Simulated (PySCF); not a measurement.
# Disulfane (H₂S₂): NMR shifts and electronic excitations in gas and solvents

Aim: compute the NMR shifts and electronic excitations of Disulfane (H₂S₂) (`SS`), and see what a dielectric continuum does where one was used.

Programs: PySCF 2.14.0, with density-fitted response routines of our own. Each step states its level of theory. These are calculated values for one molecule, in the gas phase or a continuum, unless marked as measured. Atoms count from 0, in the outputs and in this text.

**Experimental background.**

From NIST CCCBDB Release 22 (SRD 101), experimental dipoles, for the gas: dipole moment 1.17 D.

The runs below are set against these values where they give the same quantity.

### 1 The molecule as given

4 atoms, charge 0, multiplicity 1; geometry from: GFN2-xTB.

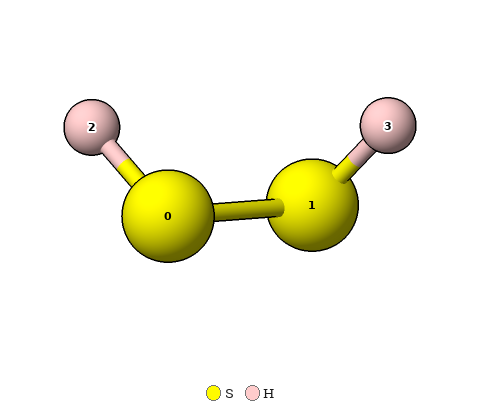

As it starts; sulfur yellow, hydrogen pink, atoms numbered; sticks join atoms by distance.

### 2 Geometry optimisation at PBE0-D3(BJ)/def2-SVP

Job settings and geometry (Å):

```
{"job": {"xc": "PBE0", "basis": "def2-SVP", "d3": "d3bj", "grid": 1, "kind": "geom"}, "charge": 0, "multiplicity": 1}
S      0.887608     0.415139     0.531173
S     -0.886849     0.473893    -0.483546
H      1.546085    -0.417742    -0.286437
H     -1.536610    -0.466517     0.215956
```

Log:

```text
step   0  E = -797.04840644  max force = 0.008603
step   1  E = -797.04895737  max force = 0.001812
step   2  E = -797.04898306  max force = 0.000160
step   3  E = -797.04898352  max force = 0.000137
optimisation converged
```

It took 2 s on 1 thread, shared host.

Step by step:

```
step  energy from step 0 (eV)  largest force component (eV/Å)
   0                   0.0000                          0.4424
   1                  -0.0150                          0.0932
   2                  -0.0157                          0.0082
   3                  -0.0157                          0.0070
```

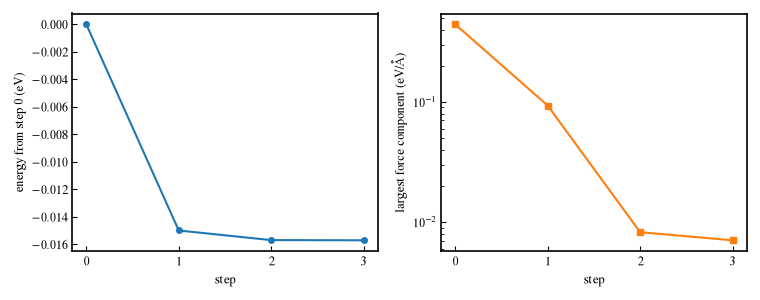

Energy and force, step by step.

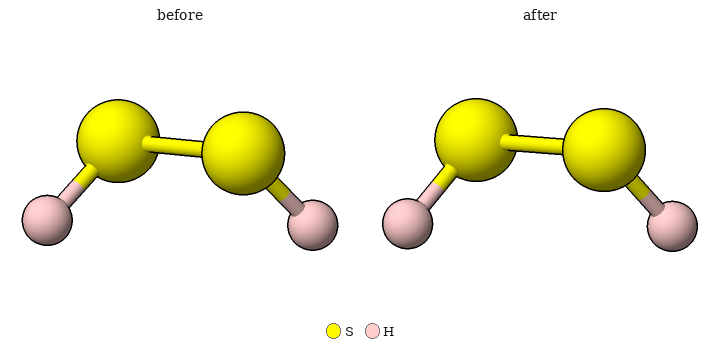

Before and after, at one scale.

Distances of close pairs at the start and the end, largest changes first:

```
 bond  before (Å)  after (Å)  change (Å)
S0–S1       2.045      2.073      +0.028
S1–H3       1.340      1.355      +0.015
S0–H2       1.340      1.355      +0.015
```

The end geometry stands in the next job.

```
                         at the end point                value
  point group (found at 0.08 Å tolerance)                   C2
rotational constants (GHz, main isotopes)  144.8, 6.873, 6.869
                        dipole moment (D)                 1.48
```

### 3 Nuclear shieldings: PBE0/pcSseg-1 in acetone

Job settings and geometry (Å):

```
{"job": {"kind": "nmr", "xc": "PBE0", "basis": "pcSseg-1", "solvent": "acetone", "pop": true}, "charge": 0, "multiplicity": 1}
S      0.911228     0.435520     0.543921
S     -0.896860     0.521160    -0.465549
H      1.543795    -0.451879    -0.261843
H     -1.539734    -0.467524     0.202676
```

Method: GIAO PBE0/pcSseg-1 NMR shielding, non-relativistic, IEF-PCM acetone.

Log:

```text
coarse grid: 4488 points
cycle   1  E = -797.2478109490  dE =  5.669e-02  |g| = 1.323e-01  |ddm| = 1.878e+00
cycle   2  E = -797.2523414812  dE = -4.531e-03  |g| = 6.708e-02  |ddm| = 2.729e-01
cycle   3  E = -797.2536897478  dE = -1.348e-03  |g| = 1.313e-02  |ddm| = 9.988e-02
cycle   4  E = -797.2537125721  dE = -2.282e-05  |g| = 2.627e-03  |ddm| = 1.520e-02
cycle   5  E = -797.2537142137  dE = -1.642e-06  |g| = 8.202e-04  |ddm| = 3.415e-03
final grid: 34240 points
cycle   6  E = -797.2689762513  dE = -9.051e-06  |g| = 2.787e-03  |ddm| = 1.413e-02
cycle   7  E = -797.2689769835  dE = -7.322e-07  |g| = 2.039e-03  |ddm| = 5.805e-03
cycle   8  E = -797.2689777613  dE = -7.778e-07  |g| = 1.542e-04  |ddm| = 2.475e-03
cycle   9  E = -797.2689777681  dE = -6.806e-09  |g| = 2.166e-05  |ddm| = 1.642e-04
cycle  10  E = -797.2689777683  dE = -1.514e-10  |g| = 2.532e-06  |ddm| = 3.699e-05
converged SCF energy = -797.2689777683

GIAO shielding tensors (ppm)
atom      isotropic    diamagn.    paramagn.     s11        s22        s33       span
  0 S      605.033    1054.832    -449.799    473.220    517.091    824.787    351.566
  1 S      604.964    1054.834    -449.870    473.727    516.237    824.928    351.201
  2 H       27.377      27.909      -0.533     18.624     25.173     38.333     19.709
  3 H       27.371      27.907      -0.536     18.609     25.176     38.329     19.720
```

Wall time 1.8 s (1 thread, shared host).

The references, computed at this level on geometries of the same kind, shield at (ppm): ¹H TMS 31.24, ³³S CS2 495. Their shielding less the atom's gives the shift. The references are single molecules in the same continuum. Atoms listed in one row are averaged.

```
 atoms                       environment  σ (ppm)  δ (ppm)
H2, H3  hydrogen on a sulfur bonded to S    27.37     3.87
S0, S1             sulfur bonded to S, H      605     -110
```

Charges from the same density, by scheme (e):

```
 atoms  Mulliken    IAO  Hirshfeld  ESP fit
S0, S1     -0.20  -0.13      -0.07    -0.23
```

Mulliken charges:

```
atom  value (e)
  S0      -0.20
  S1      -0.20
  H2       0.20
  H3       0.20
```

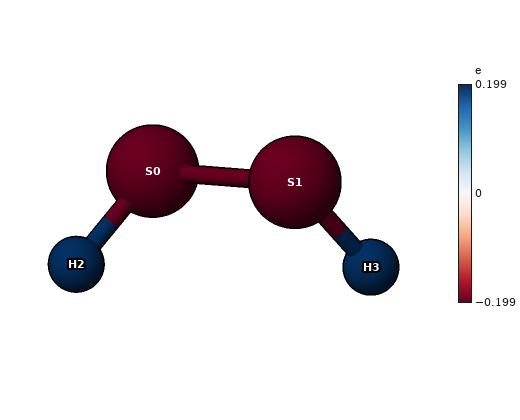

Mulliken charges, as colours on the atoms.

Mayer bond orders: S0–S1 1.03.

### 4 NMR shieldings: PBE0/pcSseg-1 in cyclohexane

Job settings and geometry (Å):

```
{"job": {"kind": "nmr", "xc": "PBE0", "basis": "pcSseg-1", "solvent": "cyclohexane", "pop": false}, "charge": 0, "multiplicity": 1}
S      0.911228     0.435520     0.543921
S     -0.896860     0.521160    -0.465549
H      1.543795    -0.451879    -0.261843
H     -1.539734    -0.467524     0.202676
```

Level: GIAO PBE0/pcSseg-1 NMR shielding, non-relativistic, IEF-PCM cyclohexane.

Log:

```text
coarse grid: 4488 points
cycle   1  E = -797.2429155844  dE =  6.147e-02  |g| = 1.445e-01  |ddm| = 1.878e+00
cycle   2  E = -797.2478756965  dE = -4.960e-03  |g| = 8.623e-02  |ddm| = 3.166e-01
cycle   3  E = -797.2502046678  dE = -2.329e-03  |g| = 1.561e-02  |ddm| = 1.256e-01
cycle   4  E = -797.2502435080  dE = -3.884e-05  |g| = 3.731e-03  |ddm| = 1.883e-02
cycle   5  E = -797.2502472094  dE = -3.701e-06  |g| = 8.926e-04  |ddm| = 4.570e-03
final grid: 34240 points
cycle   6  E = -797.2655116824  dE = -9.148e-06  |g| = 2.796e-03  |ddm| = 1.423e-02
cycle   7  E = -797.2655123825  dE = -7.002e-07  |g| = 2.048e-03  |ddm| = 5.859e-03
cycle   8  E = -797.2655131775  dE = -7.950e-07  |g| = 1.826e-04  |ddm| = 2.532e-03
cycle   9  E = -797.2655131873  dE = -9.742e-09  |g| = 2.096e-05  |ddm| = 1.999e-04
cycle  10  E = -797.2655131874  dE = -1.395e-10  |g| = 2.131e-06  |ddm| = 3.427e-05
converged SCF energy = -797.2655131874

GIAO shielding tensors (ppm)
atom      isotropic    diamagn.    paramagn.     s11        s22        s33       span
  0 S      594.568    1054.586    -460.018    461.893    509.757    812.052    350.159
  1 S      594.515    1054.589    -460.074    462.395    508.896    812.254    349.859
  2 H       27.861      28.276      -0.415     19.081     25.896     38.607     19.526
  3 H       27.854      28.272      -0.418     19.064     25.896     38.601     19.537
```

Run time: 1.1 s. Hardware: 1 thread, shared host.

This run: δ S0 -99, H2 3.40 ppm (means over like atoms).

### 5 Ultraviolet spectrum: PBE0/def2-SVPD

Job settings and geometry (Å):

```
{"job": {"kind": "uv", "xc": "PBE0", "basis": "def2-SVPD", "dynamic": true, "nstates": 6, "ntriplets": 0}, "charge": 0, "multiplicity": 1}
S      0.911228     0.435520     0.543921
S     -0.896860     0.521160    -0.465549
H      1.543795    -0.451879    -0.261843
H     -1.539734    -0.467524     0.202676
```

Method: TDDFT PBE0/def2-SVPD, vertical, gas phase, core orbitals frozen in the response.

Log:

```text
coarse grid: 4488 points
cycle   1  E = -796.9848394542  dE =  4.976e-02  |g| = 1.266e-01  |ddm| = 2.031e+00
cycle   2  E = -796.9880758817  dE = -3.236e-03  |g| = 1.005e-01  |ddm| = 3.413e-01
cycle   3  E = -796.9916284274  dE = -3.553e-03  |g| = 1.465e-02  |ddm| = 1.612e-01
cycle   4  E = -796.9916887766  dE = -6.035e-05  |g| = 5.424e-03  |ddm| = 2.598e-02
cycle   5  E = -796.9916985031  dE = -9.726e-06  |g| = 6.966e-04  |ddm| = 7.342e-03
final grid: 34240 points
cycle   6  E = -797.0609188583  dE = -7.900e-06  |g| = 2.871e-03  |ddm| = 2.908e-02
cycle   7  E = -797.0609195617  dE = -7.034e-07  |g| = 2.326e-03  |ddm| = 8.061e-03
cycle   8  E = -797.0609211871  dE = -1.625e-06  |g| = 3.145e-04  |ddm| = 3.781e-03
cycle   9  E = -797.0609212208  dE = -3.369e-08  |g| = 1.534e-05  |ddm| = 3.981e-04
cycle  10  E = -797.0609212209  dE = -8.788e-11  |g| = 6.712e-06  |ddm| = 3.658e-05
converged SCF energy = -797.0609212209

Static polarisability (au): isotropic 44.189, principal 38.071 38.189 56.308

Singlet excitations
state   eV       nm        f      main configurations
  1   4.6738    265.3   0.00371   H-1->L 0.98
  2   4.6999    263.8   0.00989   H->L 0.98
  3   6.0537    204.8   0.00931   H->L+1 0.94
  4   6.0669    204.4   0.01391   H-1->L+1 0.92
  5   6.7612    183.4   0.00493   H-1->L+2 0.92
  6   6.7722    183.1   0.01455   H->L+2 0.88
```

Run time: 1.5 s. Hardware: 1 thread, shared host.

The orbitals next to the gap, with their largest atomic shares:

```
orbital      eV                      atoms
 HOMO−3  -11.60  S1 40 %, S0 40 %, H3 10 %
 HOMO−2  -10.27           S0 46 %, S1 46 %
 HOMO−1   -7.66   S1 48 %, S0 41 %, H3 6 %
   HOMO   -7.65   S0 48 %, S1 42 %, H2 5 %
   LUMO   -1.35   S1 46 %, S0 46 %, H2 4 %
 LUMO+1   -0.13  S1 37 %, S0 37 %, H3 13 %
 LUMO+2    0.47  S0 34 %, S1 34 %, H2 16 %
```

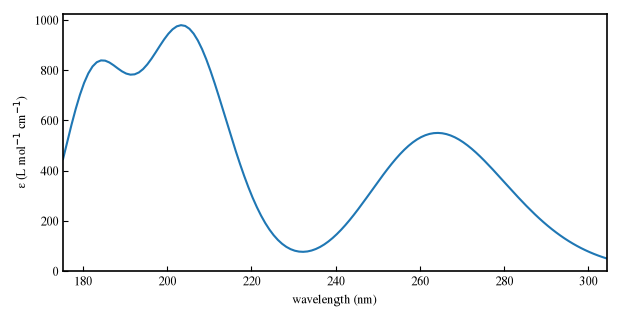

Absorption spectrum: each of the 6 states is a Gaussian band of 0.4 eV half-width at 1/e. Beyond the last state computed it falls off for lack of states.

Further results of this job:

```
           property  computed  measured
  dipole moment (D)      1.21      1.17
polarisability (Å³)      6.55         –
 HOMO–LUMO gap (eV)      6.30         –
      −ε(HOMO) (eV)      7.65         –
C6 with itself (au)       689         –
```

Measured: gas; NIST CCCBDB Release 22 (SRD 101), experimental dipoles.

### 6 Ultraviolet spectrum: PBE0/def2-SVPD in acetone

Job settings and geometry (Å):

```
{"job": {"kind": "uv", "xc": "PBE0", "basis": "def2-SVPD", "solvent": "acetone", "nstates": 6, "ntriplets": 0}, "charge": 0, "multiplicity": 1}
S      0.911228     0.435520     0.543921
S     -0.896860     0.521160    -0.465549
H      1.543795    -0.451879    -0.261843
H     -1.539734    -0.467524     0.202676
```

Method: TDDFT PBE0/def2-SVPD, vertical, IEF-PCM acetone (non-equilibrium linear response), core orbitals frozen in the response.

Log:

```text
coarse grid: 4488 points
cycle   1  E = -796.9919851739  dE =  4.287e-02  |g| = 1.066e-01  |ddm| = 2.030e+00
cycle   2  E = -796.9955496679  dE = -3.564e-03  |g| = 5.863e-02  |ddm| = 2.626e-01
cycle   3  E = -796.9966786793  dE = -1.129e-03  |g| = 7.748e-03  |ddm| = 1.075e-01
cycle   4  E = -796.9966948986  dE = -1.622e-05  |g| = 3.116e-03  |ddm| = 1.668e-02
cycle   5  E = -796.9966980345  dE = -3.136e-06  |g| = 4.186e-04  |ddm| = 4.593e-03
final grid: 34240 points
cycle   6  E = -797.0659081021  dE = -7.855e-06  |g| = 2.944e-03  |ddm| = 2.911e-02
cycle   7  E = -797.0659091241  dE = -1.022e-06  |g| = 2.244e-03  |ddm| = 8.201e-03
cycle   8  E = -797.0659105931  dE = -1.469e-06  |g| = 2.016e-04  |ddm| = 3.698e-03
cycle   9  E = -797.0659106065  dE = -1.340e-08  |g| = 1.561e-05  |ddm| = 2.753e-04
cycle  10  E = -797.0659106066  dE = -1.050e-10  |g| = 5.361e-06  |ddm| = 4.255e-05
converged SCF energy = -797.0659106066

Static polarisability (au): isotropic 61.368, principal 53.294 53.431 77.378

Singlet excitations
state   eV       nm        f      main configurations
  1   4.7342    261.9   0.00441   H-1->L 0.98
  2   4.7546    260.8   0.01397   H->L 0.98
  3   6.1858    200.4   0.01483   H->L+1 0.96
  4   6.2020    199.9   0.02077   H-1->L+1 0.95
  5   6.9671    178.0   0.01104   H->L+2 0.90
  6   6.9730    177.8   0.00543   H-1->L+2 0.95
```

Run time: 1.3 s. Hardware: 1 thread, shared host.

This run: HOMO -7.58 eV, LUMO -1.21 eV; lowest singlet 4.73 eV.

### 7 TDDFT and polarisability: PBE0/def2-SVPD in cyclohexane

Job settings and geometry (Å):

```
{"job": {"kind": "uv", "xc": "PBE0", "basis": "def2-SVPD", "solvent": "cyclohexane", "nstates": 6, "ntriplets": 0}, "charge": 0, "multiplicity": 1}
S      0.911228     0.435520     0.543921
S     -0.896860     0.521160    -0.465549
H      1.543795    -0.451879    -0.261843
H     -1.539734    -0.467524     0.202676
```

Level: TDDFT PBE0/def2-SVPD, vertical, IEF-PCM cyclohexane (non-equilibrium linear response), core orbitals frozen in the response.

Log:

```text
coarse grid: 4488 points
cycle   1  E = -796.9879090540  dE =  4.682e-02  |g| = 1.167e-01  |ddm| = 2.030e+00
cycle   2  E = -796.9915188305  dE = -3.610e-03  |g| = 7.875e-02  |ddm| = 3.012e-01
cycle   3  E = -796.9936505717  dE = -2.132e-03  |g| = 1.114e-02  |ddm| = 1.345e-01
cycle   4  E = -796.9936844858  dE = -3.391e-05  |g| = 4.459e-03  |ddm| = 2.130e-02
cycle   5  E = -796.9936910378  dE = -6.552e-06  |g| = 5.220e-04  |ddm| = 6.100e-03
final grid: 34240 points
cycle   6  E = -797.0629073528  dE = -7.896e-06  |g| = 2.926e-03  |ddm| = 2.915e-02
cycle   7  E = -797.0629082130  dE = -8.603e-07  |g| = 2.309e-03  |ddm| = 8.192e-03
cycle   8  E = -797.0629097981  dE = -1.585e-06  |g| = 2.561e-04  |ddm| = 3.771e-03
cycle   9  E = -797.0629098201  dE = -2.193e-08  |g| = 1.421e-05  |ddm| = 3.327e-04
cycle  10  E = -797.0629098201  dE = -7.697e-11  |g| = 5.574e-06  |ddm| = 3.492e-05
converged SCF energy = -797.0629098201

Static polarisability (au): isotropic 50.352, principal 43.215 43.331 64.510

Singlet excitations
state   eV       nm        f      main configurations
  1   4.6868    264.5   0.00439   H-1->L 0.98
  2   4.7086    263.3   0.01349   H->L 0.98
  3   6.0934    203.5   0.01294   H->L+1 0.96
  4   6.1075    203.0   0.02005   H-1->L+1 0.94
  5   6.8275    181.6   0.00761   H-1->L+2 0.80, H->L+2 0.15
  6   6.8292    181.6   0.01648   H->L+2 0.76, H-1->L+2 0.15
```

It took 1.4 s on 1 thread, shared host.

In short: HOMO -7.61 eV, LUMO -1.28 eV; lowest singlet 4.69 eV.

### 8 Run by run: NMR shifts

Shifts (ppm), means over like atoms, with basis size and wall time:

```
                         run    H2    S0  functions   time
    PBE0/pcSseg-1 in acetone  3.87  -110         58  1.8 s
PBE0/pcSseg-1 in cyclohexane  3.40   -99         58  1.1 s
```

The continuum's effect on the ground state:

```
    solvent      ε  polarisation energy (Eh)  μ (D)
cyclohexane   2.02                   -0.0024   1.77
    acetone  20.49                   -0.0067   2.05
```

### 9 Run by run: electronic excitations

Excitations and ground-state properties, with basis size and wall time:

```
                          run  lowest singlet (eV)  brightest (eV)      f  gap (eV)  α (Å³)  μ (D)  functions   time
               PBE0/def2-SVPD                 4.67            6.77  0.015      6.30    6.55   1.21         70  1.5 s
    PBE0/def2-SVPD in acetone                 4.73            6.20  0.021      6.38    9.09   1.73         70  1.3 s
PBE0/def2-SVPD in cyclohexane                 4.69            6.11  0.020      6.33    7.46   1.39         70  1.4 s
```

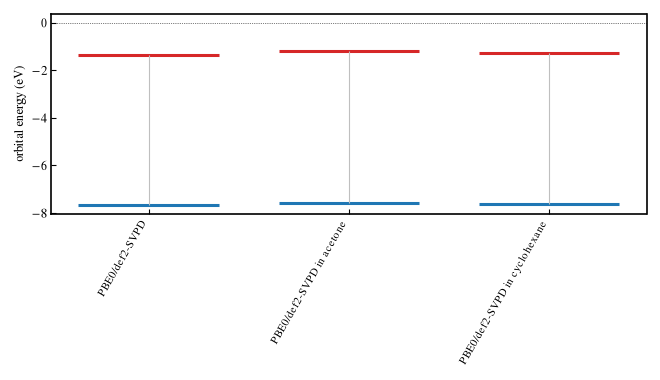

HOMO (blue) and LUMO (red) run by run.

The continuum's effect on the ground state:

```
    solvent      ε  polarisation energy (Eh)  μ (D)
cyclohexane   2.02                   -0.0021   1.39
    acetone  20.49                   -0.0059   1.73
```

### 10 Outcome

| quantity | value |
| --- | --- |
| point group | C2 |
| rotational constants (main isotopes) | 144.76, 6.87, 6.87 GHz |
| ¹H shifts against TMS (PBE0/pcSseg-1, acetone, means over atoms taken as alike) | 3.87 ppm |
| ³³S shifts against CS2 (PBE0/pcSseg-1, acetone, means over atoms taken as alike) | -110 ppm |
| lowest singlet (PBE0/def2-SVPD) | 4.67 eV (265 nm), f = 0.004 |
| brightest single state of those computed | state 6, 6.77 eV, f = 0.015 |
| range of the shift of S0 | -110 to -99 ppm |
| range of the lowest singlet | 4.67 to 4.73 eV |

**Reading.** Relaxing lowered the energy by 0.016 eV in 3 steps; the close pair that moved most is S0–S1, from 2.045 to 2.073 Å. At PBE0/pcSseg-1: The widest tensor belongs to S0, S1: span 351 ppm, with a paramagnetic part of -450 ppm. The first singlet state (HOMO−1→LUMO 0.98) lies at 4.67 eV and is weak; of the 6 states computed, the strongest absorption comes from states 3 to 4 together at 6.07 eV. The dipole moment, 1.21 D, compares with 1.17 D measured. In ppm, S0 (with its like atoms) moves most: its shift spreads over 11 ppm, from -110 (PBE0/pcSseg-1 in acetone) to -99 (PBE0/pcSseg-1 in cyclohexane). The continuum holds electrostatics alone: no hydrogen bonds to the solvent, and the gas-phase geometry is kept. The lowest singlet runs from 4.67 eV (PBE0/def2-SVPD) to 4.73 eV (PBE0/def2-SVPD in acetone), while the orbital gap spans 6.30 to 6.38 eV. The lowest state need not be the same one in every run.
